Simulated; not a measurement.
# Vibrational spectrum of crystalline MgS

MgS (space group F4̄3m, No. 216); a = 5.592 Å. Frequencies computed with LDA by linear response on a 4 × 4 × 4 mesh of wavevectors (a plane-wave cutoff of 420 eV and 8 × 8 × 8 k-points). Acoustic and optical branches have colours of their own. The density of states is smoothed a little.

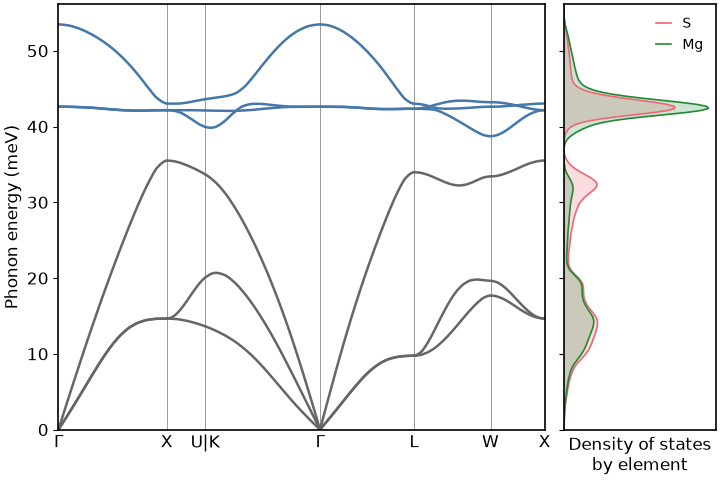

## Read from the plot

1. How many atoms does the primitive cell hold, judging by the number of branches?
2. What do the slopes of the acoustic branches at Γ tell?
3. What is the widest gap in the spectrum on these lines?
4. Which of the acoustic branches coincide along a line from Γ?

## Answers

1. Two: there are 6 branches, three for each atom.
2. The slopes of the acoustic branches next to Γ give speeds of sound towards X of 3.0 km/s for the two transverse waves and 6.1 km/s for the longitudinal one.
3. It runs from 35.5 to 38.7 meV, with three branches below it.
4. Along Γ–X, for example, the two lowest branches coincide: they are the transverse acoustic pair, which reaches 14.7 meV at X.

Under the gap S carries about 60 % of the kinetic energy, over it Mg carries about 60 %. The LO–TO splitting is included. It puts the highest mode at Γ, approached from X, at 53.5 meV; without it all modes there would lie at 42.6 meV or below.

MgS normally takes another structure (Fm3̄m).

The run (DFPT phonons, LDA, MgS, 2 atoms, k-mesh 8×8×8, cutoff 420 eV, q-mesh 4×4×4) took 61 s on 4 threads of Arm Neoverse V2, shared host.
